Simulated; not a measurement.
# Al: valence photoemission at five photon energies

Aluminum (Al) (space group Fm3̄m, No. 225), with a = 4.050 Å. Computed with PBEsol (a plane-wave cutoff of 420 eV and 16 × 16 × 16 k-points); the density of states was taken on 24 × 24 × 24 k-points. Each shell's density of states is weighted with its atomic cross section and broadened (Gaussian of 0.1 eV, Lorentzian of 0.2 eV).

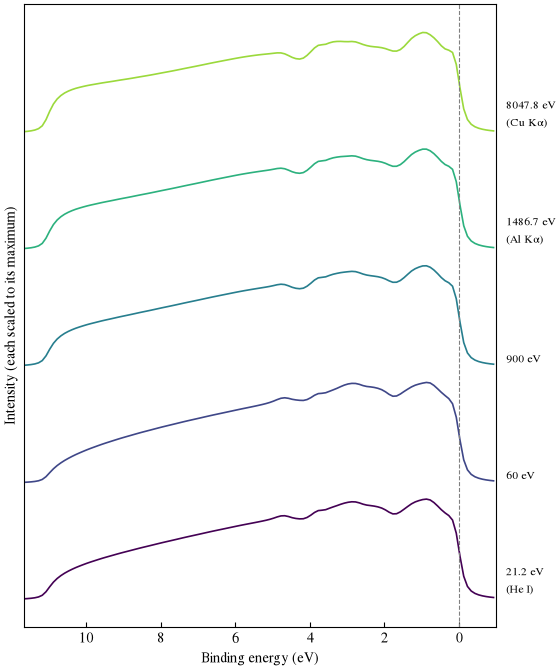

Shares of the plotted intensity:

```
    photon energy  Al 3s (%)  Al 3p (%)
   21.2 eV (He I)         50         50
            60 eV         37         63
           900 eV         72         28
1486.7 eV (Al Kα)         80         20
8047.8 eV (Cu Kα)         95          5
```

Al 3s gives 50 % of the plotted intensity at 21.2 eV and 95 % at 8047.8 eV.

Kohn–Sham levels stand in for ionisation energies here, which is an approximation.

Cost of the run (SCF, fields at the nuclei and DOS, PBEsol, Al, 1 atom, k-mesh 16×16×16, cutoff 420 eV, dense mesh 24×24×24): 3.2 s of wall time on 2 threads of Arm Neoverse V1, shared host.
